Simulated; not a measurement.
# ZrPbO3: rattled cells

Aim: for ZrPbO3, compute energies and forces of randomly disturbed cells.

Program: an electronic-structure code. Level of theory: DFT r2SCAN, scalar-relativistic, plane waves, PAW. These are calculated values, not measurements.

**What is known from experiment.**

Brillouin scattering from flux-grown single crystals of the cubic perovskite phase at 550 K gives C11 = 194 GPa, C12 = 61 GPa and C44 = 71 GPa [1]. Inelastic X-ray scattering on separately grown flux crystals puts the in-plane transverse acoustic phonon at q = (1/4, 1/4, 0) at about 2 meV at 550 K; this branch softens on cooling from 780 K and recovers to 4–5 meV below the transition [1]. At the R point, a resonance at 6.6 ± 0.3 meV at 780 K is tentatively assigned to the R25 octahedral tilt; allowing for its coupling to a central peak gives an unperturbed mode energy of 3.5 ± 0.35 meV, unchanged within error at 550 K [1]. For the polar soft mode at Γ, an effective energy of 1.25 meV at 550 K is quoted from earlier infrared work [1]. A static harmonic calculation on the ideal cubic cell makes the polar and tilt modes unstable, whereas anharmonicity stabilises them at these temperatures.

Phonons at 3.1 ± 1 meV (transverse acoustic) and 7.8 ± 1.5 meV (transverse optic), from damped-oscillator fits to X-ray spectra at q = (0.1, 0, 0.1), 546 K and 1.3 GPa [2], belong to a non-cubic high-pressure phase and are not benchmarks for the Pm-3m structure.

Sources

[1] "Lattice dynamics and antiferroelectricity in PbZrO$_3$ tested by X-ray and Brillouin light scattering" (2014, arXiv:1406.0776)
[2] "Critical scattering and incommensurate phase transition in antiferroelectric PbZrO3 under pressure" (2017, doi:10.1038/srep41512)

The runs below aren't set against these values.

**1. Starting point**

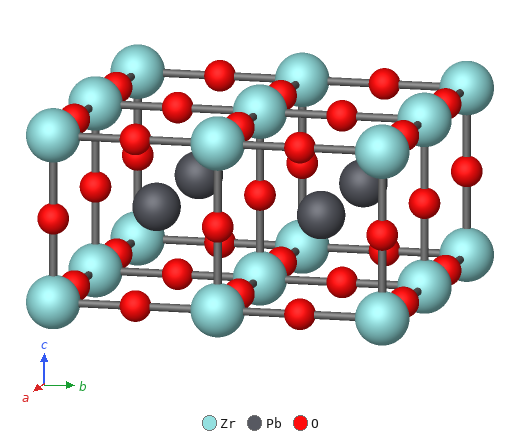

The starting structure, seen slightly off an axis (zirconium light teal, lead dark grey, oxygen red). 2×2×1 cells are drawn. Atoms on the faces are drawn again on the opposite ones.

Coordinates:

```cif
data_structure
_symmetry_space_group_name_H-M 'P 1'
_symmetry_Int_Tables_number 1
_cell_length_a 4.2089
_cell_length_b 4.2089
_cell_length_c 4.2089
_cell_angle_alpha 90.000
_cell_angle_beta 90.000
_cell_angle_gamma 90.000
_cell_volume 74.56
loop_
_atom_site_label
_atom_site_type_symbol
_atom_site_fract_x
_atom_site_fract_y
_atom_site_fract_z
_atom_site_occupancy
Zr1 Zr 0.00000 0.00000 0.00000 1
Pb1 Pb 0.50000 0.50000 0.50000 1
O1 O 0.50000 0.00000 0.00000 1
O2 O 0.00000 0.00000 0.50000 1
O3 O 0.00000 0.50000 0.00000 1
```

It goes back to an entry of the Materials Project, which need not be the stable form.

The cell is taken as given, not relaxed at this level.

**2. The reference cell**

The reference gives a free energy of -17827.0565 eV, pressure -5.59 GPa, largest force 0.000 eV/Å and gap on the mesh 2.73 eV. It was computed beforehand with the settings of the runs below.

**3. Setting up rattled cells**

All atoms are moved at random with no net shift, in some cells together with a random strain.

**4. Point rms move = 0.059 Å**

Contents of input.yaml:

```yaml
crystal:
  lattice:
    - [4.208933, 0.0, 0.0]
    - [0.0, 4.208933, 0.0]
    - [0.0, 0.0, 4.208933]
  atoms:
    - { symbol: Zr, position: [-0.0029203819, 0.0048983472, 0.0228905518] }
    - { symbol: Pb, position: [0.5038556497, 0.5078433007, 0.496350673] }
    - { symbol: O, position: [0.4976548112, -0.0093637214, -0.0096309613] }
    - { symbol: O, position: [-0.0037958068, -0.005437042, 0.4922144792] }
    - { symbol: O, position: [0.0052057278, 0.5020591155, -0.0018247427] }
basis:
  ecutwfc: 500
kpoints:
  mp_grid: { grid: [6, 6, 6] }
hamiltonian:
  xc: r2scan
scf:
  occupations: { method: gaussian, width: 0.05 }
output:
  forces: true
  stress: true
  eigenvalues: true
```

Launch:

```console
$ dft run input.yaml --threads 2 --pin off --max-ram 5120MiB --backend cpu --events-out ev --progress --plain --runs-dir out
```

What it wrote, shortened:

```text
Warning: RAYON_NUM_THREADS=2 ignored (pool sized by the plan → 2); use --threads N
[...]
Pseudopotentials: kind: paw
Pseudopotential: Zr, paw, valence charge 12, recommended cutoff 500 eV (meta_gga), Zr.paw
Pseudopotential: Pb, paw, valence charge 14, recommended cutoff 500 eV (meta_gga), Pb.paw
Pseudopotential: O, paw, valence charge 6, recommended cutoff 500 eV (meta_gga), O.paw
Functional definition: r2SCAN
[...]
Crystal: 5 atoms, lattice volume = 74.562 Å³
Basis set: ecut = 500 eV, 1863 PW (Γ), exchange–correlation on 128×128×128 points (64 copies of the dense FFT grid, shifted against one another)
Bands: 27, of which v1, the nominal top of the filled ones, is band 22 counted from 1 (21 counted from 0)
Symmetry: 1 space group operations
Space group: P1 (ITA 1), of the structure as read, at distance tolerance 4.2e-5 Å
k-points: 112 of 216 (time reversal used)
[...]
SCF iter   1: F=—  HF=-17826.948455 eV  |F-HF|=—  |Δ(HF+E_count)|=         —  Δρ=1.21e-2  dr2=1.33e-1  dr2_τ=2.13e-1  ethr=1.77e-3  ⟨swp⟩=6.6  Hψ=13386  notcnv=0
[...]
SCF iter   8: F=-17826.989958 eV  HF=-17826.989958 eV  |F-HF|=1.59e-9  |Δ(HF+E_count)|=   6.50e-9  Δρ=3.19e-6  dr2=5.90e-9  dr2_τ=3.97e-10  ethr=2.27e-10  ⟨swp⟩=4.8  Hψ=10563  notcnv=0
[...]
SCF converged after 8 iterations
Free energy (F): -17826.989958 eV
[...]
E sigma→0 (E₀):  -17826.989958 eV
Fermi energy:    10.167558 eV
[...]
--- Forces (eV/Å), atoms counted from 1 ---
  atom   1  Zr     0.08801364    -0.04960613    -1.19457011
  atom   2  Pb    -0.03521208     0.22254603     0.28944505
  atom   3  O      0.09768922     0.01858530     0.01936377
  atom   4  O     -0.05714753    -0.00565250     0.90149969
  atom   5  O     -0.09334584    -0.18587492    -0.01573458
[...]
--- Stress (GPa, compression-positive) ---
       -5.680405       0.009959      -0.043258
        0.009959      -5.359208      -0.044440
       -0.043258      -0.044441      -3.111967
  P = ⅓ Tr σ = -4.7172 GPa (-47.172 kbar)
--- Band table (eV; the first three rows and the last of 112) ---
  k-point 0: bands = ["-39.7817", "-17.2963", "-17.1905", "-17.1884", "-8.8148", "-8.4189", "-8.4023", "-7.6400", "-7.6338", "-7.6330", "-7.5330", "-7.5295", "2.4765", "6.3295", "6.3363", "6.3717", "7.7177", "7.7207", "7.8266", "8.1960", "8.2064", "8.2679", "12.9936", "13.1816", [...]
[...]
```

It took 11 s on 2 threads of Intel Xeon 6975P-C (Granite Rapids), shared host; peak memory 0.62 GiB.

**5. Point rms move = 0.057 Å**

Contents of input.yaml:

```yaml
crystal:
  lattice:
    - [4.2367701162, -0.0233935097, -0.0196774518]
    - [-0.0233935097, 4.2476118348, -0.0033402983]
    - [-0.0196774518, -0.0033402983, 4.1899770778]
  atoms:
    - { symbol: Zr, position: [-0.00407888, -0.0027061594, -0.0117779708] }
    - { symbol: Pb, position: [0.4967309174, 0.495429498, 0.4966740803] }
    - { symbol: O, position: [0.5069063528, 0.0139492987, 0.0145075541] }
    - { symbol: O, position: [0.0079374996, 0.0002814562, 0.5064608824] }
    - { symbol: O, position: [-0.0074958898, 0.4930459064, -0.0058645459] }
basis:
  ecutwfc: 500
kpoints:
  mp_grid: { grid: [6, 6, 6] }
hamiltonian:
  xc: r2scan
scf:
  occupations: { method: gaussian, width: 0.05 }
output:
  forces: true
  stress: true
  eigenvalues: true
```

Launch:

```console
$ dft run input.yaml --threads 2 --pin off --max-ram 5120MiB --backend cpu --events-out ev --progress --plain --runs-dir out
```

What it wrote, shortened:

```text
Warning: RAYON_NUM_THREADS=2 ignored (pool sized by the plan → 2); use --threads N
[...]
[... 5 set-up lines as earlier in the session ...]
[...]
Crystal: 5 atoms, lattice volume = 75.399 Å³
Basis set: ecut = 500 eV, 1913 PW (Γ), exchange–correlation on 128×128×128 points (64 copies of the dense FFT grid, shifted against one another)
Bands: 27, of which v1, the nominal top of the filled ones, is band 22 counted from 1 (21 counted from 0)
[... 2 set-up lines as earlier in the session ...]
k-points: 112 of 216 (time reversal used)
[...]
SCF iter   1: F=—  HF=-17826.940758 eV  |F-HF|=—  |Δ(HF+E_count)|=         —  Δρ=1.22e-2  dr2=1.38e-1  dr2_τ=2.05e-1  ethr=1.77e-3  ⟨swp⟩=6.4  Hψ=13254  notcnv=0
[...]
SCF iter   8: F=-17826.978713 eV  HF=-17826.978713 eV  |F-HF|=1.16e-9  |Δ(HF+E_count)|=   5.15e-8  Δρ=3.92e-6  dr2=1.07e-8  dr2_τ=4.50e-10  ethr=2.27e-10  ⟨swp⟩=5.1  Hψ=10995  notcnv=0
[...]
SCF converged after 8 iterations
Free energy (F): -17826.978713 eV
[...]
E sigma→0 (E₀):  -17826.978713 eV
Fermi energy:    9.982358 eV
[...]
--- Forces (eV/Å), atoms counted from 1 ---
  atom   1  Zr     0.19085331    -0.05313425     0.58325888
  atom   2  Pb    -0.03423536    -0.20643378    -0.18320839
  atom   3  O     -0.40463686    -0.13815245     0.01543315
  atom   4  O      0.09735503    -0.07674655    -0.52588625
  atom   5  O      0.15066324     0.47444709     0.11043423
[...]
--- Stress (GPa, compression-positive) ---
       -7.561051       0.804709       0.536734
        0.804709      -7.872748       0.049713
        0.536734       0.049714      -4.734861
  P = ⅓ Tr σ = -6.7229 GPa (-67.229 kbar)
--- Band table (eV; the first three rows and the last of 112) ---
[... band rows left out ...]
[...]
```

Wall time 11 s (2 threads of Intel Xeon 6975P-C (Granite Rapids), shared host); peak memory 0.63 GiB.

**6. Point rms move = 0.324 Å**

Contents of input.yaml:

```yaml
crystal:
  lattice:
    - [4.208933, 0.0, 0.0]
    - [0.0, 4.208933, 0.0]
    - [0.0, 0.0, 4.208933]
  atoms:
    - { symbol: Zr, position: [0.0753010328, -0.015913449, -0.0597585489] }
    - { symbol: Pb, position: [0.4848315939, 0.4792864107, 0.5812949976] }
    - { symbol: O, position: [0.4959985229, 0.0133374419, 0.0105325259] }
    - { symbol: O, position: [0.029607062, 0.0115140932, 0.5259068532] }
    - { symbol: O, position: [-0.0857382115, 0.5117755033, -0.0579758278] }
basis:
  ecutwfc: 500
kpoints:
  mp_grid: { grid: [6, 6, 6] }
hamiltonian:
  xc: r2scan
scf:
  occupations: { method: gaussian, width: 0.05 }
output:
  forces: true
  stress: true
  eigenvalues: true
  write_density: true
  write_potential: true
  elf: true
  volumetric_format: npy
```

Launch:

```console
$ dft run input.yaml --threads 2 --pin off --max-ram 5120MiB --backend cpu --events-out ev --progress --plain --runs-dir out
```

What it wrote, shortened:

```text
[...]
SCF converged after 8 iterations
Free energy (F): -17825.056197 eV
[...]
E sigma→0 (E₀):  -17825.056197 eV
Fermi energy:    9.862958 eV
[...]
--- Forces (eV/Å), atoms counted from 1 ---
  atom   1  Zr    -7.04513399     0.03125542     6.79159069
  atom   2  Pb     1.43759021    -0.18752904    -0.53072105
  atom   3  O      4.49488730     0.34765558     0.02607602
  atom   4  O     -0.20506376     0.51426070    -6.47153174
  atom   5  O      1.31765074    -0.70565421     0.18466355
[...]
--- Stress (GPa, compression-positive) ---
       15.562173       1.803993       0.931236
        1.803994       1.661315      -1.625536
        0.931222      -1.625538      20.267029
  P = ⅓ Tr σ = 12.4968 GPa (124.968 kbar)
--- Band table (eV; the first three rows and the last of 112) ---
  k-point 0: bands = ["-39.2629", "-17.7032", "-17.2605", "-16.6788", "-8.9903", "-8.3248", "-8.0704", "-7.6722", "-7.6016", "-7.5355", "-7.4261", "-7.1474", "2.3292", "5.7001", "5.9045", "6.4344", "6.5406", "6.7731", "7.2207", "7.2823", "7.8698", "8.0858", "13.7403", "13.9459", [...]
[...]
```

It took 13 s on 2 threads of Intel Xeon 6975P-C (Granite Rapids), shared host; peak memory 0.65 GiB.

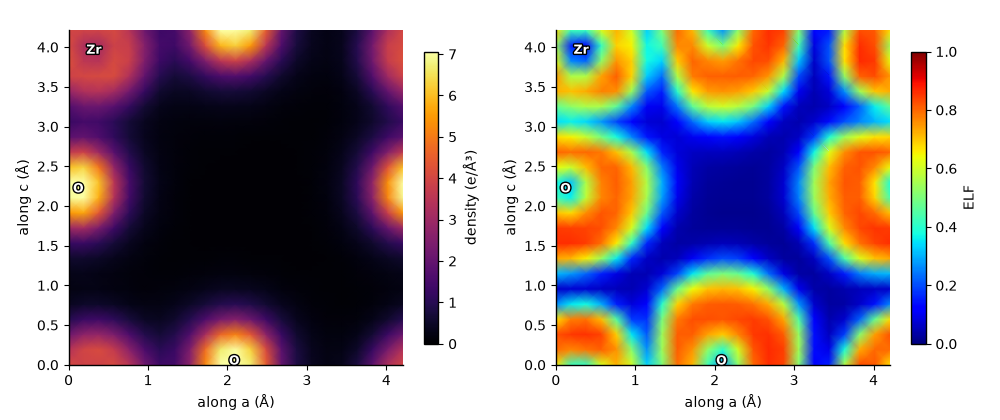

Density (left) and ELF (right) in a lattice plane of the grid's cell (edges 4.21 and 4.21 Å, at 0.012 of the third edge), which holds Zr and O. Only atoms in the plane are labelled. Both are smooth fields of the valence electrons: close to the nuclei they are not physical.

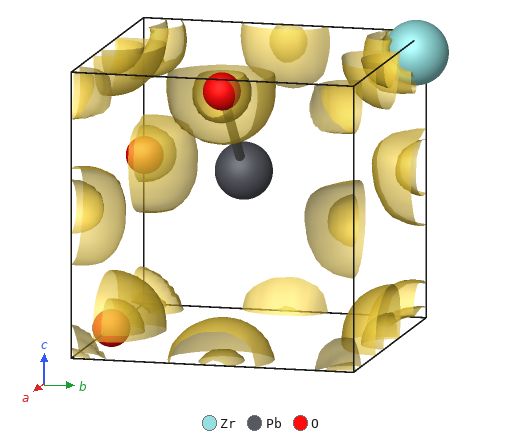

Surface of ELF = 0.77, drawn in one cell.

Outside the cores ELF peaks at 0.86 in the shell around O, 0.6 Å from O; 0.83 beside O, off the lines to its neighbours, 0.6 Å from O.

**7. rms move = 0.439 Å**

Contents of input.yaml:

```yaml
crystal:
  lattice:
    - [4.208933, 0.0, 0.0]
    - [0.0, 4.208933, 0.0]
    - [0.0, 0.0, 4.208933]
  atoms:
    - { symbol: Zr, position: [0.0840383806, 0.0963865066, 0.1097966695] }
    - { symbol: Pb, position: [0.4855429289, 0.4189382406, 0.5227213562] }
    - { symbol: O, position: [0.5002589392, -0.0304482938, -0.012656867] }
    - { symbol: O, position: [-0.0462789866, 0.0345343977, 0.4955337968] }
    - { symbol: O, position: [-0.023561262, 0.4805891488, -0.1153949555] }
basis:
  ecutwfc: 500
kpoints:
  mp_grid: { grid: [6, 6, 6] }
hamiltonian:
  xc: r2scan
scf:
  occupations: { method: gaussian, width: 0.05 }
output:
  forces: true
  stress: true
  eigenvalues: true
```

Launch:

```console
$ dft run input.yaml --threads 2 --pin off --max-ram 5120MiB --backend cpu --events-out ev --progress --plain --runs-dir out
```

What it wrote, shortened:

```text
Warning: RAYON_NUM_THREADS=2 ignored (pool sized by the plan → 2); use --threads N
[...]
[... 5 set-up lines as earlier in the session ...]
[...]
Crystal: 5 atoms, lattice volume = 74.562 Å³
Basis set: ecut = 500 eV, 1863 PW (Γ), exchange–correlation on 128×128×128 points (64 copies of the dense FFT grid, shifted against one another)
Bands: 27, of which v1, the nominal top of the filled ones, is band 22 counted from 1 (21 counted from 0)
[... 2 set-up lines as earlier in the session ...]
k-points: 112 of 216 (time reversal used)
[...]
SCF iter   1: F=—  HF=-17823.048632 eV  |F-HF|=—  |Δ(HF+E_count)|=         —  Δρ=1.27e-2  dr2=1.43e-1  dr2_τ=3.11e-1  ethr=1.77e-3  ⟨swp⟩=6.4  Hψ=13756  notcnv=0
[...]
SCF iter   9: F=-17823.127551 eV  HF=-17823.127551 eV  |F-HF|=1.39e-9  |Δ(HF+E_count)|=   3.26e-9  Δρ=2.94e-6  dr2=5.83e-9  dr2_τ=4.75e-10  ethr=2.27e-10  ⟨swp⟩=4.7  Hψ=9780  notcnv=0
[...]
SCF converged after 9 iterations
Free energy (F): -17823.127551 eV
[...]
E sigma→0 (E₀):  -17823.127551 eV
Fermi energy:    9.827651 eV
[...]
--- Forces (eV/Å), atoms counted from 1 ---
  atom   1  Zr    -3.10904268    -3.47869565    -9.81838518
  atom   2  Pb     2.25512864     1.29937186     3.03161464
  atom   3  O      2.18092573     0.48694797     0.04352328
  atom   4  O     -1.37922578    -0.75476456     6.18134240
  atom   5  O      0.05218777     2.44713726     0.56188999
[...]
--- Stress (GPa, compression-positive) ---
        6.775340       0.064373      -8.624897
        0.064376       5.738664      -1.055392
       -8.624905      -1.055389      25.319536
  P = ⅓ Tr σ = 12.6112 GPa (126.112 kbar)
--- Band table (eV; the first three rows and the last of 112) ---
[... band rows left out ...]
[...]
```

Wall time 11 s (2 threads of Intel Xeon 6975P-C (Granite Rapids), shared host); peak memory 0.63 GiB.

[end of part 1 of 2]
